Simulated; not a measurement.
# CH₅ClGeS: single points with varied inputs

How do the results and run time of CH₅ClGeS respond when the settings are drawn wide?

Method: the settings change from run to run; program: unnamed code, Gaussian basis.

## (1) The molecule

An earlier PBE0-D4 in a triple-zeta def2 set relaxation fixed the geometry.

9 atoms, charge 0, spin multiplicity 1.

Atoms are counted from 1 here; the program's logs count them from 0.

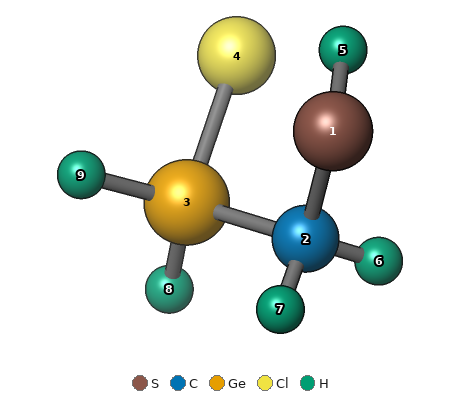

The geometry (sulfur brown, carbon blue, germanium amber, chlorine yellow, hydrogen teal); atoms are numbered from 1 in the order of the file.

## (2) CAM-B3LYP/6-31G

This run has atoms shaken by 0.15 Å, D3(BJ) with three-body dispersion.

Input file in.yaml:

```yaml
crystal:
  periodic: [false, false, false]
  atoms:
    - {symbol: S, position_ang: [0.266930, 1.967714, -0.853322]}
    - {symbol: C, position_ang: [0.794405, 0.099059, -0.358859]}
    - {symbol: Ge, position_ang: [-0.792986, -0.516201, 0.862872]}
    - {symbol: Cl, position_ang: [-2.008390, -0.894567, -0.534032]}
    - {symbol: H, position_ang: [-0.766395, 1.785226, -1.617822]}
    - {symbol: H, position_ang: [1.246581, -0.131110, -1.094479]}
    - {symbol: H, position_ang: [1.812964, 0.468166, 0.256327]}
    - {symbol: H, position_ang: [0.260946, -2.409651, 1.257585]}
    - {symbol: H, position_ang: [-0.958048, 0.189315, 1.981236]}
basis:
  gaussian: {orbitals: 6-31G}
hamiltonian: {xc: {name: CAM-B3LYP}, dispersion: d3bjatm}
```

The run is started by

```bash
dft run in.yaml --threads 4 --pin off --events-out ev --progress --plain --max-ram 10444MiB
```

Standard output:

```text
Functional definition: CAM-B3LYP
  name "CAM-B3LYP"
  cite "Yanai, Tew & Handy, Chem. Phys. Lett. 393, 51 (2004) doi:10.1016/j.cplett.2004.06.011"
  cite "Iikura, Tsuneda, Yanai & Hirao, J. Chem. Phys. 115, 3540 (2001) doi:10.1063/1.1383587"
  cite "Becke, Phys. Rev. A 38, 3098 (1988) doi:10.1103/PhysRevA.38.3098"
  cite "Lee, Yang & Parr, Phys. Rev. B 37, 785 (1988) doi:10.1103/PhysRevB.37.785"
  cite "Vosko, Wilk & Nusair, Can. J. Phys. 58, 1200 (1980) doi:10.1139/p80-159"
  parameter alpha = 0.19
  parameter beta = 0.46
  parameter omega = 0.33/bohr
  parameter ac = 0.81
  # Exact exchange under (alpha + beta erf(omega r))/r, Becke's under what is left of 1/r.
  exchange = (1 - alpha - beta)*b88_x + beta*b88_x_sr(omega) + alpha*exact_x + beta*exact_x_lr(omega)
  correlation = (1 - ac)*vwn5_c + ac*lyp_c
822 factors; integrals over basis functions are off by at most 6.7e-4 eV
297 factors; integrals over basis functions are off by at most 9.0e-6 eV
mean field evaluation 1: about -80977.8706 eV, gradient 3.2e1 eV
mean field evaluation 2: about -80977.9663 eV, gradient 3.3e1 eV
mean field evaluation 4: about -80980.4613 eV, gradient 1.1e0 eV
mean field evaluation 8: about -80980.5247 eV, gradient 7.3e-2 eV
mean field evaluation 16: about -80980.5247 eV, gradient 1.6e-5 eV
mean field -80980.52467253 eV, -2975.9793911445 hartree, gradient 1.6e-5 eV, S^2 0.000000; 0 other end points of the search recorded, 0 dependent functions left out
reference -80980.52479970 eV, -2975.9793958177 hartree; 38, 38 occupied and 36, 36 virtual orbitals, 822 factors
Total energy: -80980.76050942 eV, -2975.9880579901 hartree
```

Run time: 0.95 s. Hardware: 4 threads, shared host.

## (3) r2SCAN/aug-cc-pVDZ

Set apart from the defaults: D4 dispersion, high accuracy.

Input file in.yaml:

```yaml
crystal:
  periodic: [false, false, false]
  atoms:
    - {symbol: S, position_ang: [0.415956, 1.827897, -0.898474]}
    - {symbol: C, position_ang: [0.933210, 0.209308, -0.289370]}
    - {symbol: Ge, position_ang: [-0.451461, -0.673205, 0.767608]}
    - {symbol: Cl, position_ang: [-2.164858, -0.878234, -0.537791]}
    - {symbol: H, position_ang: [-0.737634, 1.426290, -1.459276]}
    - {symbol: H, position_ang: [1.263041, -0.437835, -1.103400]}
    - {symbol: H, position_ang: [1.791070, 0.391232, 0.362774]}
    - {symbol: H, position_ang: [-0.063172, -2.100431, 1.187333]}
    - {symbol: H, position_ang: [-0.897752, 0.188881, 1.953396]}
basis:
  gaussian: {orbitals: aug-cc-pVDZ}
hamiltonian: {xc: {name: r2SCAN}, dispersion: d4}
accuracy: high
output: {forces: true}
```

The command is unchanged.

Standard output:

```text
Functional definition: r2SCAN
  name "r2SCAN"
  cite "Furness, Kaplan, Ning, Perdew & Sun, J. Phys. Chem. Lett. 11, 8208 (2020) doi:10.1021/acs.jpclett.0c02405"
  cite "Furness, Kaplan, Ning, Perdew & Sun, J. Phys. Chem. Lett. 11, 9248 (2020) doi:10.1021/acs.jpclett.0c03077"
  parent r2scan
  parameter k0 = 0.174
  parameter k1 = 0.065
  parameter a1 = 4.9479
  exchange = r2scan_x(k0 = k0, k1 = k1, a1 = a1)
  correlation = r2scan_c
3216 factors; integrals over basis functions are off by at most 4.6e-9 eV
mean field evaluation 1: about -80986.0855 eV, gradient 5.3e1 eV
mean field evaluation 2: about -80975.0110 eV, gradient 7.6e1 eV
mean field evaluation 4: about -80992.8632 eV, gradient 3.7e0 eV
mean field evaluation 8: about -80992.9008 eV, gradient 4.9e-2 eV
mean field evaluation 16: about -80992.9008 eV, gradient 1.5e-5 eV
mean field -80992.90076267 eV, -2976.4342040681 hartree, gradient 2.9e-8 eV, S^2 0.000000; 0 other end points of the search recorded, 0 dependent functions left out
the calculation of the forces begins
reference -80992.90076584 eV, -2976.4342041847 hartree; 38, 38 occupied and 120, 120 virtual orbitals, 3216 factors
Total energy: -80992.95662783 eV, -2976.4362570751 hartree
Atom 0 at     0.415956     1.827897    -0.898474 Å, force     0.179695     0.564426    -0.014791 eV/Å
Atom 1 at     0.933210     0.209308    -0.289370 Å, force    -0.088352    -0.257813     0.155069 eV/Å
Atom 2 at    -0.451461    -0.673205     0.767608 Å, force     0.237625    -0.020901     0.312853 eV/Å
Atom 3 at    -2.164858    -0.878234    -0.537791 Å, force    -0.279400    -0.033686    -0.213631 eV/Å
Atom 4 at    -0.737634     1.426290    -1.459276 Å, force    -0.319528    -0.106743    -0.164161 eV/Å
Atom 5 at     1.263041    -0.437835    -1.103400 Å, force     0.089372    -0.166528    -0.206099 eV/Å
Atom 6 at     1.791070     0.391232     0.362774 Å, force     0.204062     0.031500     0.150078 eV/Å
Atom 7 at    -0.063172    -2.100431     1.187333 Å, force    -0.010264    -0.013377    -0.007478 eV/Å
Atom 8 at    -0.897752     0.188881     1.953396 Å, force    -0.013211     0.003121    -0.011840 eV/Å
Dipole moment:     0.355096    -0.188614     0.225662 e Å
```

It took 11 s on 4 threads, shared host; peak memory 0.78 GiB.

Largest force 0.593 eV/Å, dipole 2.21 D.

## (4) PBE0/aug-cc-pVTZ

This run has D4 dispersion, high accuracy.

Changes to in.yaml since step 3:

```diff
@@ -13,4 +13,4 @@
 basis:
-  gaussian: {orbitals: aug-cc-pVDZ}
-hamiltonian: {xc: {name: r2SCAN}, dispersion: d4}
+  gaussian: {orbitals: aug-cc-pVTZ}
+hamiltonian: {xc: {name: PBE0}, dispersion: d4}
 accuracy: high
```

The command is unchanged.

Standard output:

```text
Functional definition: PBE0
  name "PBE0"
  cite "Adamo & Barone, J. Chem. Phys. 110, 6158 (1999) doi:10.1063/1.478522"
  cite "Perdew, Burke & Ernzerhof, Phys. Rev. Lett. 77, 3865 (1996) doi:10.1103/PhysRevLett.77.3865"
  parent pbe
  parameter a = 0.25
  parameter kappa = 0.804
  parameter beta = 0.06672455060314922
  exchange = (1 - a)*pbe_x(kappa = kappa, mu = beta*pi^2/3) + a*exact_x
  correlation = pbe_c(beta = beta)
4818 factors; integrals over basis functions are off by at most 4.5e-9 eV
mean field evaluation 1: about -80976.9419 eV, gradient 4.8e1 eV
mean field evaluation 2: about -80972.5281 eV, gradient 6.0e1 eV
mean field evaluation 4: about -80981.9845 eV, gradient 2.5e0 eV
mean field evaluation 8: about -80982.1554 eV, gradient 3.3e-1 eV
mean field evaluation 16: about -80982.1557 eV, gradient 1.1e-4 eV
mean field -80982.15572670 eV, -2976.0393312797 hartree, gradient 3.0e-8 eV, S^2 0.000000; 0 other end points of the search recorded, 0 dependent functions left out
the calculation of the forces begins
reference -80982.15573197 eV, -2976.0393314734 hartree; 38, 38 occupied and 282, 282 virtual orbitals, 4818 factors
Total energy: -80982.35895966 eV, -2976.0467999531 hartree
Atom 0 at     0.415956     1.827897    -0.898474 Å, force     0.006988     0.105784    -0.023152 eV/Å
Atom 1 at     0.933210     0.209308    -0.289370 Å, force     0.072081    -0.118965     0.053820 eV/Å
Atom 2 at    -0.451461    -0.673205     0.767608 Å, force     0.071855     0.001579     0.064178 eV/Å
Atom 3 at    -2.164858    -0.878234    -0.537791 Å, force    -0.051591    -0.005628    -0.037152 eV/Å
Atom 4 at    -0.737634     1.426290    -1.459276 Å, force    -0.050798    -0.005732    -0.023771 eV/Å
Atom 5 at     1.263041    -0.437835    -1.103400 Å, force    -0.012897     0.022609     0.024449 eV/Å
Atom 6 at     1.791070     0.391232     0.362774 Å, force    -0.027265    -0.010442    -0.021281 eV/Å
Atom 7 at    -0.063172    -2.100431     1.187333 Å, force    -0.010684     0.025587    -0.011489 eV/Å
Atom 8 at    -0.897752     0.188881     1.953396 Å, force     0.002310    -0.014794    -0.025603 eV/Å
Dipole moment:     0.357278    -0.184238     0.227399 e Å
```

It took 34 s on 4 threads, shared host; peak memory 3.5 GiB.

Largest force 0.149 eV/Å, dipole 2.22 D.

## (5) PBE0-DH/ANO-RCC-VTZP

This run has coordinates scaled by 0.92.

Input file in.yaml:

```yaml
crystal:
  periodic: [false, false, false]
  atoms:
    - {symbol: S, position_ang: [0.382679, 1.681665, -0.826596]}
    - {symbol: C, position_ang: [0.858553, 0.192563, -0.266220]}
    - {symbol: Ge, position_ang: [-0.415344, -0.619349, 0.706200]}
    - {symbol: Cl, position_ang: [-1.991669, -0.807975, -0.494768]}
    - {symbol: H, position_ang: [-0.678623, 1.312187, -1.342534]}
    - {symbol: H, position_ang: [1.161998, -0.402808, -1.015128]}
    - {symbol: H, position_ang: [1.647784, 0.359933, 0.333752]}
    - {symbol: H, position_ang: [-0.058118, -1.932397, 1.092347]}
    - {symbol: H, position_ang: [-0.825932, 0.173771, 1.797125]}
basis:
  gaussian: {orbitals: ANO-RCC-VTZP}
hamiltonian: {xc: {name: PBE0-DH}}
output: {forces: true}
```

The command is unchanged.

Standard output:

```text
Functional definition: PBE0-DH
  name "PBE0-DH"
  cite "Brémond & Adamo, J. Chem. Phys. 135, 024106 (2011) doi:10.1063/1.3604569"
  cite "Perdew, Burke & Ernzerhof, Phys. Rev. Lett. 77, 3865 (1996) doi:10.1103/PhysRevLett.77.3865"
  parameter a = 1/2
  parameter c = 1/8
  exchange = (1 - a)*pbe_x + a*exact_x
  correlation = (1 - c)*pbe_c + c*(mp2_os + mp2_ss)
1277 factors; integrals over basis functions are off by at most 8.9e-4 eV
mean field evaluation 1: about -81630.9767 eV, gradient 3.9e1 eV
mean field evaluation 2: about -81631.1667 eV, gradient 3.9e1 eV
mean field evaluation 4: about -81634.2363 eV, gradient 4.0e0 eV
mean field evaluation 8: about -81634.2652 eV, gradient 3.0e-1 eV
mean field evaluation 16: about -81634.2653 eV, gradient 7.7e-5 eV
mean field -81634.26532877 eV, -3000.0039171400 hartree, gradient 2.4e-6 eV, S^2 0.000000; 0 other end points of the search recorded, 0 dependent functions left out
20 core orbitals not correlated: weight in the atoms' cores, before any rotation towards them, 1.000 or more for the frozen orbitals, at most 0.000 for the correlated occupied ones
reference -81634.26536513 eV, -3000.0039184760 hartree; 18, 18 occupied and 173, 173 virtual orbitals, 1277 factors
second order -34.84308557 eV of doubles, -0.00000000 eV of singles
the calculation of the forces begins
Total energy: -81638.62075082 eV, -3000.1639759481 hartree
Relativity: scalar
Atom 0 at     0.382679     1.681665    -0.826596 Å, force     1.809348     4.962384    -0.111397 eV/Å
Atom 1 at     0.858553     0.192563    -0.266220 Å, force    -0.137621    -0.365333     0.171162 eV/Å
Atom 2 at    -0.415344    -0.619349     0.706200 Å, force     0.563115    -0.585870     1.734774 eV/Å
Atom 3 at    -1.991669    -0.807975    -0.494768 Å, force    -3.293773    -0.469368    -2.415513 eV/Å
Atom 4 at    -0.678623     1.312187    -1.342534 Å, force    -3.129225    -0.833019    -1.576975 eV/Å
Atom 5 at     1.161998    -0.402808    -1.015128 Å, force     1.240374    -2.271180    -2.638163 eV/Å
Atom 6 at     1.647784     0.359933     0.333752 Å, force     2.925374     0.428109     2.139043 eV/Å
Atom 7 at    -0.058118    -1.932397     1.092347 Å, force     0.663416    -2.250052     0.733195 eV/Å
Atom 8 at    -0.825932     0.173771     1.797125 Å, force    -0.641010     1.384329     1.963876 eV/Å
Dipole moment:     0.296901    -0.212312     0.179113 e Å
```

It took 18 s on 4 threads, shared host; peak memory 0.83 GiB.

Largest force 5.283 eV/Å, dipole 1.95 D.

(Part 1 of 2 ends here.)
